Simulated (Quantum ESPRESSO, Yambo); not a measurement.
# MoSe2 (R3m): G0W0 with Yambo, start to end, part 3 of 3

How does a plane-wave GW calculation on MoSe2 (R3m) run from the first input to the gap?

Quantum ESPRESSO 7.5 and Yambo 5.3.0; LDA and many-body steps on it, plane waves. Known limits of the many-body steps: not at the basis limit; no spin-orbit coupling.

So far. Step 3 (Bands along the symmetry lines): The gap is 1.065 eV, −0.089 eV from the run before at this level. Step 4 (Empty states on the mesh, 4×4×4 mesh, 127 bands): On this mesh the gap is 1.325 eV. The earlier step found 1.154 eV, so this mesh misses an edge.

**6. Screening and self-energy, 4×4×4 mesh, 127 bands, screening to 149.7 eV**

Now the one-shot GW correction: screening in the RPA, then the self-energy of the levels asked for.

This step: G0W0 on LDA, plane waves, norm-conserving pseudopotentials.

File gw1.in:

```
HF_and_locXC
gw0
dyson
ppa
em1d
rim_cut
RandQpts= 1000000
RandGvec= 1 RL
EXXRLvcs= 104 Ry
VXCRLvcs= 416 Ry
Chimod= "HARTREE"
% BndsRnXp
 1 | 127 |
%
NGsBlkXp= 11 Ry
% LongDrXp
 1 | 1 | 1 |
%
% GbndRnge
 1 | 127 |
%
DysSolver= "n"
ExtendOut
PPAPntXp= 27.21138 eV
% QPkrange
 13 | 13 | 30 | 33 |
 2 | 2 | 30 | 33 |
 6 | 6 | 30 | 33 |
 1 | 1 | 30 | 33 |
%
```

On the command line:

```sh
OMP_NUM_THREADS=1 mpirun -n 4 yambo -F gw1.in -J gw1 -C gw1 > gw1.log
```

The program printed:

```text
 Yambo, version 5.3.0

 [02] CORE Variables Setup
 =========================

  [... cell, symmetries and grids as in the set-up ...]

  [02.05] Energies & Occupations
  ==============================

  [X] === General ===
  [X] Electronic Temperature                        :  0.000000  0.000000 [eV K]
  [X] Bosonic    Temperature                        :  0.000000  0.000000 [eV K]
  [X] Finite Temperature mode                       : no
  [X] El. density                                   :  0.94676E+24 [cm-3]
  [X] Fermi Level                                   :  11.75367 [eV]

  [X] === Gaps and Widths ===
  [X] Conduction Band Min                           :  1.325245 [eV]
  [X] Valence Band Max                              :  0.000000 [eV]
  [X] Filled Bands                                  :  31
  [X] Empty Bands                                   :   32  127
  [X] Direct Gap                                    :  2.096055 [eV]
  [X] Direct Gap localized at k                     :   6
  [X] Indirect Gap                                  :  1.325245 [eV]
  [X] Indirect Gap between kpts                     :  13   2
  [X] Last valence band width                       :  1.111731 [eV]
  [X] 1st conduction band width                     :  1.239972 [eV]

 [03] Transferred momenta grid and indexing
 ==========================================

 IBZ Q-points                                      :  13
 BZ  Q-points                                      :   64

 K/Q-points units:
 rlu = crystal or reduced units; cc = cartesian coordinates; iku = interal k-units

 Q [ 1]         [rlu]:  0.000000  0.000000  0.000000
 Q [ 2]         [rlu]:  0.44864E-16  0.44864E-16  0.25000
 Q [ 3]         [rlu]: -0.61097E-16 -0.61097E-16 -0.50000
 Q [ 4]         [rlu]: -0.82063E-16  0.25000      0.25000
 Q [ 5]         [rlu]: -0.23718E-15  0.25000      0.50000
 Q [ 6]         [rlu]: -0.83493E-16  0.25000     -0.25000
 Q [ 7]         [rlu]:  0.53103E-16 -0.50000     -0.50000
 Q [ 8]         [rlu]:  0.250000  0.250000  0.250000
 Q [ 9]         [rlu]:  0.250000  0.250000  0.500000
 Q [10]         [rlu]:  0.250000  0.250000 -0.250000
 Q [11]         [rlu]:  0.250000  0.500000  0.500000
 Q [12]         [rlu]:  0.250000  0.500000  0.750000
 Q [13]         [rlu]: -0.500000 -0.500000 -0.500000

 [04] Coloumb potential Random Integration (RIM)
 ===============================================

  [04.01] RIM initialization
  ==========================

  * Diagonal components only detected *

  8 x (sBL volume)        :  0.070162 [a.u.]
  sBZ random points       :  1000000
  Points outside the sBZ  :   7994382
  RL volume               :  0.561293 [a.u.]
  Integrated volume       :  0.561688 [a.u.]

  [04.02] RIM integrals
  =====================

  Gamma point sphere radius             :  0.074814 [a.u.]
  Points outside the sphere             :   809906
  [Int_sBZ(q=0) 1/q^2]*(Vol_sBZ)^(-1/3) =:  7.261835
                                 should be <:  7.795600

  Summary of Coulomb integrals for non-metallic bands |Q|[au] RIM/Bare

  Q [1] 0.100000E-4 0.931530 * Q [8] 0.121174 0.663068
  Q [13] 0.242349 0.880616 * Q [2] 0.291899 1.136137
  Q [4] 0.300166 1.113928 * Q [9] 0.331175 1.057591
  Q [11] 0.352647 1.035745 * Q [6] 0.500720 1.044172
  Q [5] 0.515174 1.037945 * Q [12] 0.556285 1.023678
  Q [10] 0.579591 1.032475 * Q [3] 0.583798 1.031169
  Q [7] 0.600331 1.027014

 [05] Dipoles
 ============

  [05.01] Setup: observables and procedures
  =========================================

  [WARNING] [x,Vnl] slows the Dipoles computation. To neglect it rename the ns.kb_pp file

 [06] Dynamic Dielectric Matrix (PPA)
 ====================================

 [WR./gw1//ndb.pp]---------------------------------------------------------------
  Brillouin Zone Q/K grids (IBZ/BZ)                :   13   64   13   64
  RL vectors                                       :  10023 [WF]
  Coulomb cutoff potential                         : none
  Electronic Temperature                           :  0.000000 [K]
  Bosonic    Temperature                           :  0.000000 [K]
  PPA    diel. fun.  energies                      : Slater exchange(X)+Perdew & Wang(C)
  wavefunctions                                    : Slater exchange(X)+Perdew & Wang(C)
  Global Gauge                                     : length
  X matrix size                                    :  289
  X band range                                     :    1  127
  X e/h energy range                               : -1.000000 -1.000000 [eV]
  X Time ordering                                  : R
  X Hxc Kernel                                     : HARTREE
  X Drude frequency                                :  0.000000  0.000000
  X poles                                          :  100.0000 [o/o]
  RL vectors in the sum                            :  10023
  [r,Vnl] included                                 : yes
  Field direction                                  :  0.577350E-5  0.577350E-5  0.577350E-5
  BZ energy Double Grid                            : no
  BZ energy DbGd points                            : 0
  BZ Q point size factor                           : -1.000000
  X Optical Averaged directions                    : none

 [07] Local Exchange-Correlation + Non-Local Fock
 ================================================

 [VXC] Plane waves :   63355
 [EXS] Plane waves :   7885

 QP @ state[ 1 ] K range:  1  2
 QP @ state[ 1 ] b range:   30   33
 QP @ state[ 2 ] K range:   6   6
 QP @ state[ 2 ] b range:   30   33
 QP @ state[ 3 ] K range:  13  13
 QP @ state[ 3 ] b range:   30   33

 [xc] Functional : Slater exchange(X)+Perdew & Wang(C)
 [xc] LIBXC used to calculate xc functional
  PP Number of Atomic Species                      :  2
  NLCC RL compoments                               :   63355
  PP Number of Atomic Species                      :  2
  NLCC RL compoments                               :   63355

 [xc] E_xc :  -57.43325 [Ha]
      E_xc :  -114.8665 [Ry]

  Local XC kind (lXC) : Slater exchange(X)+Perdew & Wang(C)
  Non-Local XC kind (nlXC) : Hartree-Fock

  Corrections @ K [1] :  [eV]
 <30|nlXC|30> = -16.64826 -0.12426E-16 <30|lXC|30> = -14.81522 -0.18882E-15
 <31|nlXC|31> = -16.14551  0.40451E-17 <31|lXC|31> = -15.36063 -0.23602E-16
 <32|nlXC|32> = -12.09082 -0.25449E-17 <32|lXC|32> = -16.66889  0.94408E-16
 <33|nlXC|33> = -12.09083 -0.70930E-21 <33|lXC|33> = -16.66890  0.37763E-15

  Corrections @ K [2] :  [eV]
 <30|nlXC|30> = -16.78201 -0.16096E-17 <30|lXC|30> = -15.04996  0.94408E-16
 <31|nlXC|31> = -17.03958  0.71974E-18 <31|lXC|31> = -15.93206  0.68888E-21
 <32|nlXC|32> = -11.38695  0.24827E-17 <32|lXC|32> = -15.69793 -0.21483E-22
 <33|nlXC|33> = -12.56521 -0.12437E-18 <33|lXC|33> = -17.05123 -0.37763E-15

  Corrections @ K [6] :  [eV]
 <30|nlXC|30> = -17.57572  0.31885E-17 <30|lXC|30> = -15.47034 -0.18882E-15
 <31|nlXC|31> = -17.11243  0.39604E-17 <31|lXC|31> = -16.45136  0.14161E-15
 <32|nlXC|32> = -12.17514 -0.88547E-18 <32|lXC|32> = -16.38913  0.74741E-22
 <33|nlXC|33> = -12.86137 -0.80332E-19 <33|lXC|33> = -17.98335 -0.34488E-22

  Corrections @ K [13] :  [eV]
 <30|nlXC|30> = -18.23566 -0.29304E-17 <30|lXC|30> = -17.08059 -0.18864E-25
 <31|nlXC|31> = -17.27586  0.82369E-17 <31|lXC|31> = -16.88090  0.23602E-15
 <32|nlXC|32> = -12.11262 -0.13325E-17 <32|lXC|32> = -16.73107 -0.23602E-16
 <33|nlXC|33> = -12.11262 -0.39814E-17 <33|lXC|33> = -16.73107  0.28323E-15

  [07.01] Hartree-Fock occupations report
  =======================================

  [Hartree-Fock] === General ===
  [Hartree-Fock] Electronic Temperature             :  0.000000  0.000000 [eV K]
  [Hartree-Fock] Bosonic    Temperature             :  0.000000  0.000000 [eV K]
  [Hartree-Fock] Finite Temperature mode            : no
  [Hartree-Fock] El. density                        :  0.94676E+24 [cm-3]
  [Hartree-Fock] Fermi Level                        :  11.75367 [eV]

  [Hartree-Fock] === Gaps and Widths ===
  [Hartree-Fock] Conduction Band Min                :  1.429483 [eV]
  [Hartree-Fock] Valence Band Max                   : -0.207779 [eV]
  [Hartree-Fock] Filled Bands                       :  31
  [Hartree-Fock] Empty Bands                        :   32  127
  [Hartree-Fock] Direct Gap                         :  2.283901 [eV]
  [Hartree-Fock] Direct Gap localized at k          :   5
  [Hartree-Fock] Indirect Gap                       :  1.637262 [eV]
  [Hartree-Fock] Indirect Gap between kpts          :   8   4
  [Hartree-Fock] Last valence band width            :  2.011469 [eV]
  [Hartree-Fock] 1st conduction band width          :  5.754180 [eV]

 [08] Dyson equation: Newton solver
 ==================================

  [08.01] G0W0 (W PPA)
  ====================

  [  GW  ] Bands range     :    1  127
  [GW/PPA] G damping       :  0.100000 [eV]

  QP @ state[ 1 ] K range:  1  2
  QP @ state[ 1 ] b range:   30   33
  QP @ state[ 2 ] K range:   6   6
  QP @ state[ 2 ] b range:   30   33
  QP @ state[ 3 ] K range:  13  13
  QP @ state[ 3 ] b range:   30   33

   Sc/G bands                                       :    1  127
   Sc/G damping                                     :  0.100000 ev
   Sc bands terminator                              : no
   Sx RL components                                 :   7885

   QP @ state[ 1 ] K range                          :  1  2
   QP @ state[ 1 ] b range                          :   30   33
   QP @ state[ 2 ] K range                          :   6   6
   QP @ state[ 2 ] b range                          :   30   33
   QP @ state[ 3 ] K range                          :  13  13
   QP @ state[ 3 ] b range                          :   30   33
   GF energies kind                                 : Slater exchange(X)+Perdew & Wang(C)
   GF WF`s kind                                     : Slater exchange(X)+Perdew & Wang(C)
   Xs energies kind                                 : Slater exchange(X)+Perdew & Wang(C)
   Xs WF`s kind                                     : Slater exchange(X)+Perdew & Wang(C)

 [11] Game Over & Game summary
```

Hardware: 4 MPI ranks of Arm Neoverse V1, shared host.

Numbers from this step:

```
G0W0 gap on the mesh                         : 1.809 eV
starting gap on the mesh                     : 1.325 eV
k of the valence top                         : -0.5, -0.5, -0.5
k of the conduction bottom                   : 0, 0, 0.25
least direct G0W0 gap on the computed points : 2.627 eV
Z at the valence top                         : 0.7783
Z at the conduction bottom                   : 0.7865
```

The gap on the mesh goes from 1.33 eV to 1.81 eV, a correction of +0.48 eV. The start differs from the 1.15 eV found before because the two sample other k points.

Limits: finite bands, cutoff and mesh; no spin-orbit coupling. v1 is the top filled band, c1 the lowest empty one. Levels before and after the correction, in eV, zero at the valence-band top of each column:

```
           conduction bottom  valence top
Kohn-Sham               1.33         0.00
     G0W0               1.81         0.00
```

```
                            level  energy (eV)
Kohn-Sham           (0 0 0.25) v2       -1.267
Kohn-Sham           (0 0 0.25) v1       -1.112
Kohn-Sham           (0 0 0.25) c1        1.325
Kohn-Sham           (0 0 0.25) c2        2.010
Kohn-Sham     (-0.5 -0.5 -0.5) v2       -1.570
Kohn-Sham     (-0.5 -0.5 -0.5) v1        0.000
Kohn-Sham  (-0.5 -0.5 -0.5) c1-c2        2.565
     G0W0           (0 0 0.25) v2       -1.514
     G0W0           (0 0 0.25) v1       -1.210
     G0W0           (0 0 0.25) c1        1.809
     G0W0           (0 0 0.25) c2        2.608
     G0W0     (-0.5 -0.5 -0.5) v2       -1.592
     G0W0     (-0.5 -0.5 -0.5) v1        0.000
     G0W0  (-0.5 -0.5 -0.5) c1-c2        3.217
```

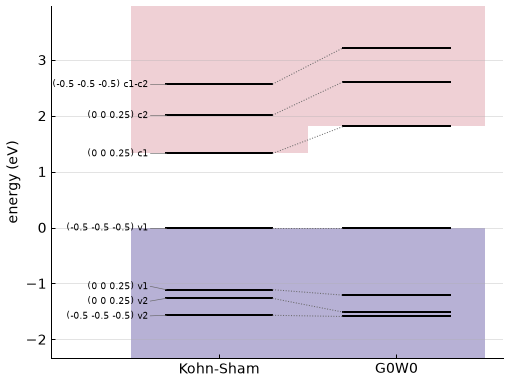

Levels before and after the correction. Shaded: valence and conduction bands.

**7. Where the time went**

Times are wall times on the hardware named with each run, good to a factor of about two.

```
                          step     time  memory (GiB)
                  ground state  6.2 min           0.8
bands along the symmetry lines     54 s          0.47
      empty states on the mesh     89 s          0.69
```

**8. Results**

* LDA gap: 1.06 eV, indirect
* G0W0 gap on the mesh: 1.81 eV
* G0W0 gap over the zone (rigid shift): 1.55 eV
* GW settings: 4×4×4 mesh, 127 bands, screening to 149.7 eV, Godby-Needs plasmon pole
* known limits: not at the basis limit; no spin-orbit coupling

G0W0 moves the gap on the mesh from 1.33 eV to 1.81 eV (+0.48 eV), with Z of 0.78 and 0.79 at the edges. The mesh misses the band edges by 0.26 eV in all; a rigid shift gives 1.55 eV for the zone. The dearest step here is «screening and self-energy». Bands and cutoff are finite, so the gap is not at the basis limit. The miss can reach some tenths of an eV and take either sign; the mesh is an error of its own. A denser mesh or path gives a starting gap of 1.06 eV: the GW mesh misses a band edge, so its gaps are not the fundamental one. The many-body steps are scalar-relativistic: spin-orbit coupling is not in them.

[Paths, hosts, dates, memory and timing lines, banners, echoed tables and standing remarks are left out of the program output.]

[Logs are printed without paths, hosts, clocks, repeated set-up lines and the standing remarks that a program may print on its own settings, such as how far it seeks lower states.]

[Runs of the session that timed out or met a known fault of the program may be left out.]

[Hosts, paths, dates, database ids (printed as entryN), source tags and the programs' standing remarks are cut or masked in the printed files.]
